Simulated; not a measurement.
# YbP: which magnetic order is lowest, part 2 of 2

A self-consistent run ends on one state, which hangs on the start. Several orders of YbP are therefore started and their energies compared.

Plane-wave spin-polarised DFT; first run at PBE with U = 6 eV on Yb f; each input names its own settings.

So far, largest site moment (μB): step 2 (order 1, typed as ferro +) 0.701; step 3 (start 2: antiferro q=(0,1/2,1/2) +−) 0.693.

## Step 4: Run 3 (antiferro q=(0,0,1/2) +−)

Level of this step: PBE with U = 6 eV on Yb f; plane-wave spin-polarised DFT, collinear, default PAW files, self-consistent single point.

A self-consistent run from these starting moments shows which magnetic state they lead to.

To compare like with like, the orbital state of the lowest run so far is carried over.

The cell is doubled to 4 atoms to hold this order.

This run holds the same structure in another cell (b 7.851 → 3.926 Å, c 6.799 → 7.851 Å, α 30.0 → 60.0°, β 54.7 → 60.0°).

Contents of input.yaml:

```yaml
crystal:
  lattice:
    - [0.0, 2.77575, 2.77575]
    - [2.77575, 0.0, 2.77575]
    - [5.5515, 5.5515, 0.0]
  atoms:
    - { symbol: Yb, position: [0.5, 0.5, 0.25], spin: 1.0 }
    - { symbol: Yb, position: [0.5, 0.5, 0.75], spin: -1.0 }
    - { symbol: P, position: [0.0, 0.0, 0.0] }
    - { symbol: P, position: [0.0, 0.0, 0.5] }
magnetization:
  spin_polarized: true
kpoints:
  mp_grid: { grid: [14, 14, 7] }
hamiltonian:
  xc: pbe
  hubbard:
    occupation_matrices:
      a0_more:
        matrix:
          - [0.9976, 0.0, 0.0, 0.0, 0.0, 0.0, 0.0]
          - [0.0, 0.9979, 0.0, 0.0, 0.0, 0.0002, 0.0]
          - [0.0, 0.0, 0.9979, 0.0, 0.0, 0.0, -0.0002]
          - [0.0, 0.0, 0.0, 0.998, 0.0, 0.0, 0.0]
          - [0.0, 0.0, 0.0, 0.0, 0.998, 0.0, 0.0]
          - [0.0, 0.0002, 0.0, 0.0, 0.0, 0.9978, 0.0]
          - [0.0, 0.0, -0.0002, 0.0, 0.0, 0.0, 0.9978]
      a0_less:
        matrix:
          - [0.7747, -0.1369, -0.1357, 0.0009, 0.0405, 0.1767, -0.1765]
          - [-0.1369, 0.9136, -0.0834, 0.0005, 0.0249, 0.109, -0.1086]
          - [-0.1357, -0.0834, 0.9151, 0.0005, 0.0247, 0.1077, -0.1079]
          - [0.0009, 0.0005, 0.0005, 0.998, -0.0002, -0.0007, 0.0007]
          - [0.0405, 0.0249, 0.0247, -0.0002, 0.9906, -0.0321, 0.0321]
          - [0.1767, 0.109, 0.1077, -0.0007, -0.0321, 0.8573, 0.1402]
          - [-0.1765, -0.1086, -0.1079, 0.0007, 0.0321, 0.1402, 0.8576]
    sites:
      - { site: 0, l: f, u_eff: 6.0, starting_ns: [{ spin: up, occupation_matrix: a0_more }, { spin: down, occupation_matrix: a0_less }] }
      - { site: 1, l: f, u_eff: 6.0, starting_ns: [{ spin: up, occupation_matrix: a0_less }, { spin: down, occupation_matrix: a0_more }] }
scf:
  occupations: { method: fermi_dirac, width: 0.1 }
  lower_state_search: "off"
checkpoint:
  write: ground.run
  compress: false
  write_wavefunctions: false
  write_every: 100000
```

Command:

```bash
$ dft run input.yaml --threads 2 --pin off --max-ram 5120MiB --backend cpu --events-out ev --progress --plain --runs-dir out
```

Numbers of over 12 decimals in the logs are rounded to 6 here.

The program printed:

```text
[...]
Crystal: 4 atoms, lattice volume = 85.546 Å³
Basis set: ecut = 420 eV, 1701 PW (Γ)
Bands: 36, of which v1, the nominal top of the filled ones, is band 29 counted from 1 (28 counted from 0)
Symmetry: 2 space group operations
k-points: 688 of 1372
[...]
Starting moments: Σ|m| = 2 μB on 2 of 4 sites
[...]
Free energy (F): -29104.208000 eV
[...]
Internal energy: -29104.077566 eV  (E = F + TS)
E sigma→0 (E₀):  -29104.142783 eV
Entropy (-TS):   -0.130434 eV (-32.608 meV/atom)
Fermi energy:    11.481892 eV
[...]
--- Specified on-site occupations, and those of the state reported ---
  electrons in the specified blocks: 26.5838 specified, 26.5999 found
[...]
Occupation matrices written to <dir>
[key lines of the parts left out:]
SCF converged after 23 iterations
Magnetization: 0.0000 μB (29.0000 up, 29.0000 down)
```

It took 2.9 min on 2 threads of Arm Neoverse V2, shared host; peak memory 2.9 GiB.

Site moment by atom:

```tsv
atom	site moment (μB)
Yb1	0.688
Yb2	-0.688
P3	0.000
P4	0.000
```

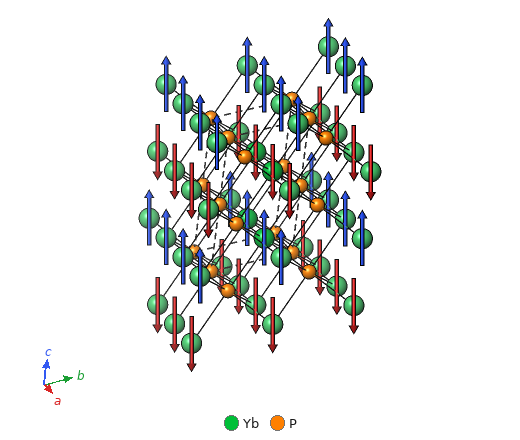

Site moment as arrows, the longest 0.688 μB. Up and down stand for the sign. Arrows give size and sign along the axis of quantisation, drawn up and down the page. The two directions have two colours. 2×1×1 cells are drawn. Some periodic images of atoms are drawn too.

The run ends antiferromagnetic, with moments up to 0.688 μB, 1.99 meV an atom below the first run in free energy.

## Step 5: Order 4, typed as antiferro q=(0,1/2,1/2) +−

The density is converged from the given moments; the state reached depends on that start.

An open shell under U can end in several orbital states, so this order is run again from the occupation matrices of the lowest run so far.

Contents of input.yaml:

```yaml
crystal:
  lattice:
    - [0.0, 2.77575, 2.77575]
    - [5.5515, 0.0, 5.5515]
    - [5.5515, 2.77575, 2.77575]
  atoms:
    - { symbol: Yb, position: [0.5, 0.0, 0.5], spin: 1.0 }
    - { symbol: Yb, position: [0.5, 0.5, 0.5], spin: -1.0 }
    - { symbol: P, position: [0.0, 0.0, 0.0] }
    - { symbol: P, position: [0.0, 0.5, 0.0] }
magnetization:
  spin_polarized: true
kpoints:
  mp_grid: { grid: [14, 7, 14] }
hamiltonian:
  xc: pbe
  hubbard:
    occupation_matrices:
      a0_more:
        matrix:
          - [0.9976, 0.0, 0.0, 0.0, 0.0, 0.0, 0.0]
          - [0.0, 0.9979, 0.0, 0.0, 0.0, 0.0002, 0.0]
          - [0.0, 0.0, 0.9979, 0.0, 0.0, 0.0, -0.0002]
          - [0.0, 0.0, 0.0, 0.998, 0.0, 0.0, 0.0]
          - [0.0, 0.0, 0.0, 0.0, 0.998, 0.0, 0.0]
          - [0.0, 0.0002, 0.0, 0.0, 0.0, 0.9978, 0.0]
          - [0.0, 0.0, -0.0002, 0.0, 0.0, 0.0, 0.9978]
      a0_less:
        matrix:
          - [0.7755, -0.1361, -0.1361, 0.0001, 0.0404, 0.1755, -0.1757]
          - [-0.1361, 0.9143, -0.0835, 0.0001, 0.0248, 0.108, -0.1078]
          - [-0.1361, -0.0835, 0.9142, 0.0, 0.0248, 0.1077, -0.1081]
          - [0.0001, 0.0001, 0.0, 0.998, 0.0, -0.0001, 0.0001]
          - [0.0404, 0.0248, 0.0248, 0.0, 0.9907, -0.032, 0.032]
          - [0.1755, 0.108, 0.1077, -0.0001, -0.032, 0.8587, 0.1391]
          - [-0.1757, -0.1078, -0.1081, 0.0001, 0.032, 0.1391, 0.8584]
    sites:
      - { site: 0, l: f, u_eff: 6.0, starting_ns: [{ spin: up, occupation_matrix: a0_more }, { spin: down, occupation_matrix: a0_less }] }
      - { site: 1, l: f, u_eff: 6.0, starting_ns: [{ spin: up, occupation_matrix: a0_less }, { spin: down, occupation_matrix: a0_more }] }
scf:
  occupations: { method: fermi_dirac, width: 0.1 }
  lower_state_search: "off"
checkpoint:
  write: ground.run
  compress: false
  write_wavefunctions: false
  write_every: 100000
```

The program printed:

```text
[...]
Crystal: 4 atoms, lattice volume = 85.546 Å³
Basis set: ecut = 420 eV, 1715 PW (Γ)
Bands: 36, of which v1, the nominal top of the filled ones, is band 29 counted from 1 (28 counted from 0)
Symmetry: 2 space group operations
k-points: 688 of 1372
[...]
Starting moments: Σ|m| = 2 μB on 2 of 4 sites
[...]
Free energy (F): -29104.205076 eV
[...]
Internal energy: -29104.070970 eV  (E = F + TS)
E sigma→0 (E₀):  -29104.138023 eV
Entropy (-TS):   -0.134107 eV (-33.527 meV/atom)
Fermi energy:    11.486285 eV
[...]
--- Specified on-site occupations, and those of the state reported ---
  electrons in the specified blocks: 26.5896 specified, 26.5945 found
[...]
Occupation matrices written to <dir>
[key lines of the parts left out:]
SCF converged after 25 iterations
Magnetization: 0.0000 μB (29.0000 up, 29.0000 down)
```

Run time: 2.6 min. Hardware: 2 threads; peak memory 3 GiB; 5.2 min of CPU time.

The run ends antiferromagnetic, with moments up to 0.693 μB, 1.26 meV an atom below the first run in free energy.

It ends on the same state as the earlier run of this order.

## Step 6: Start 5: ferro +

An open shell under U can end in several orbital states, so this order is run again from the occupation matrices of the lowest run so far.

Changes to input.yaml since step 5:

```diff
@@ -3,9 +3,7 @@
     - [0.0, 2.77575, 2.77575]
-    - [5.5515, 0.0, 5.5515]
-    - [5.5515, 2.77575, 2.77575]
+    - [2.77575, 0.0, 2.77575]
+    - [2.77575, 2.77575, 0.0]
   atoms:
-    - { symbol: Yb, position: [0.5, 0.0, 0.5], spin: 1.0 }
-    - { symbol: Yb, position: [0.5, 0.5, 0.5], spin: -1.0 }
+    - { symbol: Yb, position: [0.5, 0.5, 0.5], spin: 1.0 }
     - { symbol: P, position: [0.0, 0.0, 0.0] }
-    - { symbol: P, position: [0.0, 0.5, 0.0] }
 magnetization:
@@ -13,3 +11,3 @@
 kpoints:
-  mp_grid: { grid: [14, 7, 14] }
+  mp_grid: { grid: [14, 14, 14] }
 hamiltonian:
@@ -38,3 +36,2 @@
       - { site: 0, l: f, u_eff: 6.0, starting_ns: [{ spin: up, occupation_matrix: a0_more }, { spin: down, occupation_matrix: a0_less }] }
-      - { site: 1, l: f, u_eff: 6.0, starting_ns: [{ spin: up, occupation_matrix: a0_less }, { spin: down, occupation_matrix: a0_more }] }
 scf:
```

The program printed:

```text
[...]
Σ components = -14552.100013   (vs F -14552.100013, Δ=0.00e0)
--- Specified on-site occupations, and those of the state reported ---
  electrons in the specified blocks: 13.2948 specified, 13.2927 found
  site 0 (l=f) ↓: largest change of an orbital's occupation 0.0073; electrons 6.3098 specified, 6.3054 found; spectral distance 0.0074
  site 0 (l=f) ↑: largest change of an orbital's occupation 0.0007; electrons 6.9850 specified, 6.9874 found; spectral distance 0.0012
Occupation matrices written to <dir>
[key lines of the parts left out:]
SCF converged after 23 iterations
Magnetization: 0.7282 μB (14.8641 up, 14.1359 down)
Free energy (F): -14552.100013 eV
Fermi energy:    11.492934 eV
```

It took 2.8 min on 2 threads; peak memory 2 GiB.

The run was cut off at the time limit after its SCF loop had closed; no result of it is taken.

## Step 7: Ranking

Lowest of the starts tried; no proof of the ground state. Ranking, by row:

```tsv
typed order	final state	order kept	energy over the lowest (meV an atom)	energy (meV a magnetic atom)	largest moment (μB)	net moment (μB a cell)	atoms
antiferro q=(0,0,1/2) +-	antiferromagnetic	yes	0	0	0.688	0	4
antiferro q=(0,1/2,1/2) +-	antiferromagnetic	yes	0.731	1.462	0.693	0	4
ferro +	ferromagnetic	yes	1.994	3.987	0.701	0.728	2
```

## Step 8: Summary of results

| Quantity | Value |
| --- | --- |
| lowest state found | antiferromagnetic (typed antiferro q=(0,0,1/2) +−) |
| largest site moment in that state | 0.688 μB |
| net moment a cell in that state | 0 μB |
| next state | antiferromagnetic, 1.46 meV a magnetic atom higher |

In words: Of the runs that finished, the antiferromagnetic state from the start «antiferro q=(0,0,1/2) +−» lies lowest, with moments up to 0.688 μB, 1.5 meV a magnetic atom below the next, another antiferromagnetic state. The two lowest states lie so close that the mesh, the functional or spin–orbit coupling could swap them. The moments on Yb change by no more than 2 % between the orders, so they keep their size. These are free energies at a smearing of 0.1 eV; extrapolated to zero width the step to the next state is 2.38 meV a magnetic atom.

To bear in mind: Only free energies at a smearing of 0.1 eV are compared; with states at the Fermi level the differences shift at zero width. Only 3 distinct end states were reached, which is no proof of the ground state: further patterns and wavevectors are not in the ranking. The cell is a database entry; whether it is the phase that this substance takes at low temperature was not checked, so the results belong to this structure alone. The program's own search for lower states was off in the run that this rests on. Compounds of Ce, Sm and Yb can be of mixed valence; a U then imposes a local moment that the real crystal need not have. Open f shells have many stationary orbital fillings and no spin–orbit coupling acts here, so the state need not be the lowest and spin-only moments miss the orbital part.

[Logs and program files are shortened in this print: banners, set-up blocks, solver, clock and traceback lines can be left out without a mark of their own.]

[Logs are printed without paths, hosts, clocks, repeated set-up lines and the standing remarks that a program may print on its own settings, such as how far it seeks lower states.]

[Hosts, paths, dates, database ids (printed as entryN), source tags and the programs' standing remarks are cut or masked in the printed files.]

[Where a cell is said to come from a database of computed structures, the database is the Materials Project.]
